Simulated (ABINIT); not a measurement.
## SiC (Moissanite): G0W0 in ABINIT against the exchange cutoff

How does the gap of SiC (Moissanite) converge in the exchange cutoff?

Calculated with ABINIT 10.8.3; PBE and many-body steps on it, plane waves.

### 1. Set-up

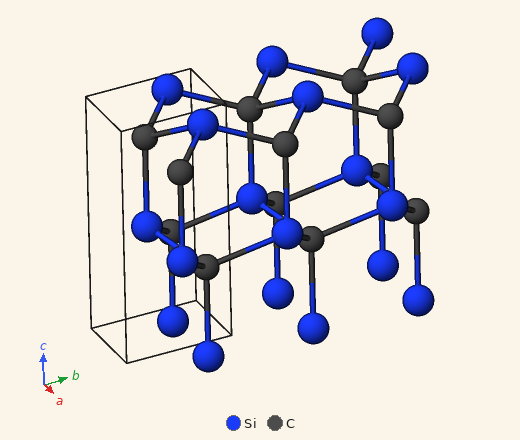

The cell as given, slightly off an axis (silicon blue, carbon dark grey). 2×3×1 cells are drawn. Some periodic images of atoms are drawn too.

The cell and positions come from the Crystallography Open Database and are kept as given unless a step says otherwise.

### 2. Screening, 6×6×4 mesh, 75 bands, screening to 163.3 eV

This step: ABINIT 10.8.3; RPA screening on PBE, plane waves, norm-conserving pseudopotentials.

The RPA dielectric matrix is built and inverted for each q.

The input, run.abi:

```
acell 3*1.0 Angstrom
rprim 
  3.075999999976 0.000000000005 0.000000000000
  -1.537999999993 2.663894142018 0.000000000000
  0.000000000000 0.000000000000 5.048000000000
ntypat 2
znucl 14 6
natom 4
typat 1 1 2 2
xred 
  0.333333333333 0.666666666667 0.000000000000
  0.666666666667 0.333333333333 0.500000000000
  0.333333333333 0.666666666667 0.385000000000
  0.666666666667 0.333333333333 0.885000000000
pp_dirpath "pseudos"
pseudos "Si.upf, C.upf"
ecut 37
ngkpt 6 6 4
nshiftk 1
shiftk 0 0 0
kptopt 1
chksymbreak 0
istwfk *1
occopt 1
irdwfk 1
optdriver 3
nband 75
ecuteps 6
inclvkb 2
awtr 1
symchi 1
indata_prefix "in"
outdata_prefix "out"
tmpdata_prefix "tmp"
```

Launch:

```console
> OMP_NUM_THREADS=1 mpirun -n 4 abinit run.abi > log
```

Log:

```text
.Version 10.8.3 of ABINIT. v10.8.2 released Aug 2026.

 Symmetries : space group P6_3 m c (#186); Bravais hP (primitive hexag.)
[... echo of the input left out ...]
== DATASET  1 ==================================================================
-   mpi_nproc: 4, omp_nthreads: 1 (-1 if OMP is not activated)

--- !DatasetInfo
iteration_state: {dtset: 1, }
dimensions: {natom: 4, nkpt: 21, mband: 75, nsppol: 1, nspinor: 1, nspden: 1, mpw: 3018, }
cutoff_energies: {ecut:  37.0, pawecutdg:  -1.0, }
electrons: {nelect:   1.60000000E+01, charge:   0.00000000E+00, occopt:   1.00000000E+00, tsmear:   1.00000000E-02, }

 SCREENING: Calculation of the susceptibility and dielectric matrices

 Based on a program developped by R.W. Godby, V. Olevano, G. Onida, and L. Reining.
 Incorporated in ABINIT by V. Olevano, G.-M. Rignanese, and M. Torrent.
.Using double precision arithmetic ; gwpc =  8

[... cell and pseudopotentials left out ...]
--------------------------------------------------------------------------------

 ==== K-mesh for the wavefunctions ====
 Number of points in the irreducible wedge :    21
[... list of points left out ...]
 Together with 12 symmetry operations and time-reversal symmetry
 yields   144 points in the full Brillouin Zone.

 ==== Q-mesh for the screening function ====
 Number of points in the irreducible wedge :    21
[... list of points left out ...]
 Together with 12 symmetry operations and time-reversal symmetry
 yields   144 points in the full Brillouin Zone.

 setmesh: FFT mesh size selected  =    20x   20x   40
          total number of points  =        16000

 vcoul_init : cutoff-mode = AUXILIARY_FUNCTION
 q-points for optical limit:   1
     1)      0.000010    0.000020    0.000030

- screening: taking advantage of time-reversal symmetry
- Maximum band index for partially occupied states nbvw = 8
- Remaining bands to be divided among processors   nbcw = 67
- Number of bands treated by each node ~16

 Number of electrons calculated from density =   16.0000; Expected =   16.0000
 average of density, n =  0.057319
 r_s =    1.6089
 omega_plasma =   23.0944 [eV]

 calculating chi0 at frequencies [eV] :
  1    0.000000E+00    0.000000E+00
  2    0.000000E+00    2.309436E+01

--------------------------------------------------------------------------------
  q-point number  1        q = ( 0.000000, 0.000000, 0.000000) [r.l.u.]
--------------------------------------------------------------------------------
[... chi0 elements left out ...]
 For q-point:  0.000010 0.000020 0.000030
  dielectric constant =   6.8383
  dielectric constant without local fields =   7.4924

  Average fulfillment of the sum rule on Im[epsilon] for q-point    1 :     77.21  [%]
[... wings left out ...]
  q-point number  2        q = ( 0.166667, 0.000000, 0.000000) [r.l.u.]
--------------------------------------------------------------------------------
[... chi0 elements left out ...]
  Average fulfillment of the sum rule on Im[epsilon] for q-point    2 :     88.04  [%]

 [... 19 further q-points ...]
```

Run time: 68 s. Hardware: 4 MPI ranks of Arm Neoverse V1, shared host; peak memory 0.92 GiB.

This step gave:

```yaml
eps_infinity_with_local_fields_on_this_mesh_along_the_program_s_q_direction: 6.838
the_same_without_local_fields: 7.492
plasma_frequency: 23.09 eV
plane_waves_in_the_screening_matrix: 197
```

Local fields lower ε∞ by 9 %.

### 3. 3.7 Ha

This step: G0W0 on PBE, plane waves, norm-conserving pseudopotentials.

Changes to run.abi since step 2:

```diff
@@ -25,8 +25,19 @@
 irdwfk 1
-optdriver 3
+optdriver 4
 nband 75
+gwcalctyp 0
+ecutsigx 3.7
+symsigma 1
+nkptgw 3
+kptgw 
+  0.0000000000 0.0000000000 0.0000000000
+  0.3333333333 0.3333333333 0.0000000000
+  0.5000000000 0.0000000000 0.0000000000
+bdgw 
+  6 10
+  7 10
+  7 10
 ecuteps 6
-inclvkb 2
-awtr 1
-symchi 1
+irdscr 1
+ppmodel 1
 indata_prefix "in"
```

Log:

```text
.Version 10.8.3 of ABINIT. v10.8.2 released Aug 2026.

 Symmetries : space group P6_3 m c (#186); Bravais hP (primitive hexag.)
[... echo of the input left out ...]
== DATASET  1 ==================================================================
-   mpi_nproc: 4, omp_nthreads: 1 (-1 if OMP is not activated)

--- !DatasetInfo
iteration_state: {dtset: 1, }
dimensions: {natom: 4, nkpt: 21, mband: 75, nsppol: 1, nspinor: 1, nspden: 1, mpw: 3018, }
cutoff_energies: {ecut:  37.0, pawecutdg:  -1.0, }
electrons: {nelect:   1.60000000E+01, charge:   0.00000000E+00, occopt:   1.00000000E+00, tsmear:   1.00000000E-02, }

 SIGMA: Calculation of the GW corrections

 Based on a program developped by R.W. Godby, V. Olevano, G. Onida, and L. Reining.
 Incorporated in ABINIT by V. Olevano, G.-M. Rignanese, and M. Torrent.
.Using double precision arithmetic ; gwpc =  8

[... cell and pseudopotentials left out ...]
--------------------------------------------------------------------------------

 ==== K-mesh for the wavefunctions ====
 Number of points in the irreducible wedge :    21
[... list of points left out ...]
 Together with 12 symmetry operations and time-reversal symmetry
 yields   144 points in the full Brillouin Zone.

 ==== Q-mesh for screening function ====
 Number of points in the irreducible wedge :    21
[... list of points left out ...]
 Together with 12 symmetry operations and time-reversal symmetry
 yields   144 points in the full Brillouin Zone.

 vcoul_init : cutoff-mode = AUXILIARY_FUNCTION
 q-points for optical limit:   1
     1)      0.000010    0.000020    0.000030
 setmesh: FFT mesh size selected  =    18x   18x   36
          total number of points  =        11664

 Number of electrons calculated from density =   16.0000; Expected =   16.0000
 average of density, n =  0.057319
 r_s =    1.6089
 omega_plasma =   23.0944 [eV]

 === KS Band Gaps ===
  >>>> For spin  1
   Minimum direct gap =   4.0829 [eV], located at k-point      :   0.5000  0.0000  0.0000
   Fundamental gap    =   2.3294 [eV], Top of valence bands at :   0.0000  0.0000  0.0000
                                       Bottom of conduction at :   0.3333  0.3333  0.0000
 SIGMA fundamental parameters:
 PLASMON POLE MODEL  1
 number of plane-waves for SigmaX                   99
 number of plane-waves for SigmaC and W             99
 number of plane-waves for wavefunctions          2997
 number of bands                                    75
 number of independent spin polarizations            1
 number of spinorial components                      1
 number of k-points in IBZ                          21
 number of q-points in IBZ                          21
 number of symmetry operations                      12
 number of k-points in BZ                          144
 number of q-points in BZ                          144
 number of frequencies for dSigma/dE                 9
 frequency step for dSigma/dE [eV]                0.25
 number of omega for Sigma on real axis              0
 max omega for Sigma on real axis  [eV]           0.00
 zcut for avoiding poles [eV]                     0.10

 EPSILON^-1 parameters (SCR file):
 dimension of the eps^-1 matrix on file            197
 dimension of the eps^-1 matrix used                99
 number of plane-waves for wavefunctions          2997
 number of bands                                    75
 number of q-points in IBZ                          21
 number of frequencies                               2
 number of real frequencies                          1
 number of imag frequencies                          1

 matrix elements of self-energy operator (all in [eV])

 Perturbative Calculation

--- !SelfEnergy_ee
iteration_state: {dtset: 1, }
kpoint     : [   0.000,    0.000,    0.000, ]
spin       : 1
KS_gap     :    4.620
QP_gap     :    5.181
Delta_QP_KS:    0.562
data: !SigmaeeData |
     Band     E0 <VxcDFT>   SigX SigC(E0)      Z dSigC/dE  Sig(E)    E-E0       E
        6   6.864 -15.055 -17.248   2.420   0.796  -0.256 -14.874   0.181   7.045
        7   6.864 -15.055 -17.248   2.420   0.796  -0.256 -14.874   0.181   7.045
        8   7.139 -14.882 -16.819   2.192   0.798  -0.253 -14.678   0.204   7.343
        9  11.758 -12.188  -6.849  -4.393   0.809  -0.236 -11.422   0.766  12.524
       10  13.157 -12.746  -6.952  -4.741   0.798  -0.253 -11.906   0.840  13.997

--- !SelfEnergy_ee
iteration_state: {dtset: 1, }
kpoint     : [   0.333,    0.333,    0.000, ]
spin       : 1
KS_gap     :    6.371
QP_gap     :    7.208
Delta_QP_KS:    0.837
data: !SigmaeeData |
     Band     E0 <VxcDFT>   SigX SigC(E0)      Z dSigC/dE  Sig(E)    E-E0       E
        7   3.097 -12.979 -16.649   3.094   0.784  -0.275 -13.431  -0.451   2.646
[...]
--- !SelfEnergy_ee
iteration_state: {dtset: 1, }
kpoint     : [   0.500,    0.000,    0.000, ]
spin       : 1
KS_gap     :    4.083
QP_gap     :    4.647
Delta_QP_KS:    0.564
data: !SigmaeeData |
     Band     E0 <VxcDFT>   SigX SigC(E0)      Z dSigC/dE  Sig(E)    E-E0       E
[...]
8   5.651 -14.535 -17.328   2.699   0.793  -0.261 -14.610  -0.075   5.576
        9   9.734 -10.592  -5.997  -4.001   0.823  -0.215 -10.104   0.489  10.222
       10  11.338 -11.767  -6.703  -4.052   0.812  -0.232 -10.945   0.822  12.160

== END DATASET(S) ==============================================================
================================================================================

 -outvars: echo values of variables after computation  --------
           etotal      0.0000000000E+00
            nband          75
             nkpt          21
          spgroup         186
 [... the other variables as echoed above ...]

 Calculation completed.
```

Wall time 7.2 s (4 MPI ranks); peak memory 0.67 GiB; 28 s of CPU time.

This step gave:

```yaml
g0w0_gap_on_the_points_computed: 2.511 eV
starting_gap_on_the_mesh: 2.329 eV
k_of_the_valence_top: 0, 0, 0
k_of_the_conduction_bottom: 0.3333, 0.3333, 0
z_at_the_valence_top: 0.798
z_at_the_conduction_bottom: 0.826
least_direct_g0w0_gap_on_the_computed_points: 4.646 eV
```

### 4. 7.4 Ha

Changes to run.abi since step 3:

```diff
@@ -28,3 +28,3 @@
 gwcalctyp 0
-ecutsigx 3.7
+ecutsigx 7.4
 symsigma 1
```

Log:

```text
.Version 10.8.3 of ABINIT. v10.8.2 released Aug 2026.

 Symmetries : space group P6_3 m c (#186); Bravais hP (primitive hexag.)
[... echo of the input left out ...]
== DATASET  1 ==================================================================
-   mpi_nproc: 4, omp_nthreads: 1 (-1 if OMP is not activated)

--- !DatasetInfo
iteration_state: {dtset: 1, }
dimensions: {natom: 4, nkpt: 21, mband: 75, nsppol: 1, nspinor: 1, nspden: 1, mpw: 3018, }
cutoff_energies: {ecut:  37.0, pawecutdg:  -1.0, }
electrons: {nelect:   1.60000000E+01, charge:   0.00000000E+00, occopt:   1.00000000E+00, tsmear:   1.00000000E-02, }

 SIGMA: Calculation of the GW corrections

 Based on a program developped by R.W. Godby, V. Olevano, G. Onida, and L. Reining.
 Incorporated in ABINIT by V. Olevano, G.-M. Rignanese, and M. Torrent.
.Using double precision arithmetic ; gwpc =  8

[... cell and pseudopotentials left out ...]
--------------------------------------------------------------------------------

 ==== K-mesh for the wavefunctions ====
 Number of points in the irreducible wedge :    21
[... list of points left out ...]
 Together with 12 symmetry operations and time-reversal symmetry
 yields   144 points in the full Brillouin Zone.

 ==== Q-mesh for screening function ====
 Number of points in the irreducible wedge :    21
[... list of points left out ...]
 Together with 12 symmetry operations and time-reversal symmetry
 yields   144 points in the full Brillouin Zone.

 vcoul_init : cutoff-mode = AUXILIARY_FUNCTION
 q-points for optical limit:   1
     1)      0.000010    0.000020    0.000030
 setmesh: FFT mesh size selected  =    20x   20x   40
          total number of points  =        16000

 Number of electrons calculated from density =   16.0000; Expected =   16.0000
[...]
number of plane-waves for wavefunctions          2997
 number of bands                                    75
 number of q-points in IBZ                          21
 number of frequencies                               2
 number of real frequencies                          1
 number of imag frequencies                          1

 matrix elements of self-energy operator (all in [eV])

 Perturbative Calculation

--- !SelfEnergy_ee
iteration_state: {dtset: 1, }
kpoint     : [   0.000,    0.000,    0.000, ]
spin       : 1
KS_gap     :    4.620
QP_gap     :    5.357
Delta_QP_KS:    0.737
data: !SigmaeeData |
     Band     E0 <VxcDFT>   SigX SigC(E0)      Z dSigC/dE  Sig(E)    E-E0       E
        6   6.864 -15.055 -17.593   2.353   0.794  -0.259 -15.201  -0.146   6.717
        7   6.864 -15.055 -17.593   2.353   0.794  -0.259 -15.201  -0.146   6.717
        8   7.139 -14.882 -17.171   2.137   0.796  -0.257 -15.003  -0.121   7.018
[...]
--- !SelfEnergy_ee
iteration_state: {dtset: 1, }
kpoint     : [   0.333,    0.333,    0.000, ]
spin       : 1
KS_gap     :    6.371
QP_gap     :    7.331
Delta_QP_KS:    0.960
data: !SigmaeeData |
     Band     E0 <VxcDFT>   SigX SigC(E0)      Z dSigC/dE  Sig(E)    E-E0       E
[...]
--- !SelfEnergy_ee
iteration_state: {dtset: 1, }
kpoint     : [   0.500,    0.000,    0.000, ]
spin       : 1
KS_gap     :    4.083
QP_gap     :    4.860
Delta_QP_KS:    0.777
data: !SigmaeeData |
     Band     E0 <VxcDFT>   SigX SigC(E0)      Z dSigC/dE  Sig(E)    E-E0       E
[...]
9   9.734 -10.592  -6.052  -4.015   0.822  -0.216 -10.160   0.432  10.166
       10  11.338 -11.767  -6.893  -4.072   0.811  -0.233 -11.117   0.651  11.988

== END DATASET(S) ==============================================================
================================================================================

 -outvars: echo values of variables after computation  --------
           etotal      0.0000000000E+00
            nband          75
             nkpt          21
          spgroup         186
 [... the other variables as echoed above ...]

 Calculation completed.
```

Elapsed: 17 s, on 4 MPI ranks; peak memory 0.94 GiB.

Numbers from this step:

```
G0W0 gap on the points computed              : 2.803 eV
starting gap on the mesh                     : 2.329 eV
k of the valence top                         : 0, 0, 0
k of the conduction bottom                   : 0.3333, 0.3333, 0
Z at the valence top                         : 0.796
Z at the conduction bottom                   : 0.826
least direct G0W0 gap on the computed points : 4.86 eV
```

(Part 1 of 2 ends here.)

[Paths, hosts, dates, memory and timing lines, banners, echoed tables and standing remarks are left out of the program output.]

[Logs are printed without paths, hosts, clocks, repeated set-up lines and the standing remarks that a program may print on its own settings, such as how far it seeks lower states.]

[Runs of the session that timed out or met a known fault of the program may be left out.]

[Hosts, paths, dates, database ids (printed as entryN), source tags and the programs' standing remarks are cut or masked in the printed files.]

[G0W0 gaps are taken among the corrected bands and points alone; a level outside them can change the order at an edge.]

[Where the unnamed code stands beside ABINIT at settings called matched, ABINIT's density can come from a denser mesh and the files from another edition; pairs whose starting gaps differed by over 0.03 eV were left out, so agreement reads better than it is.]
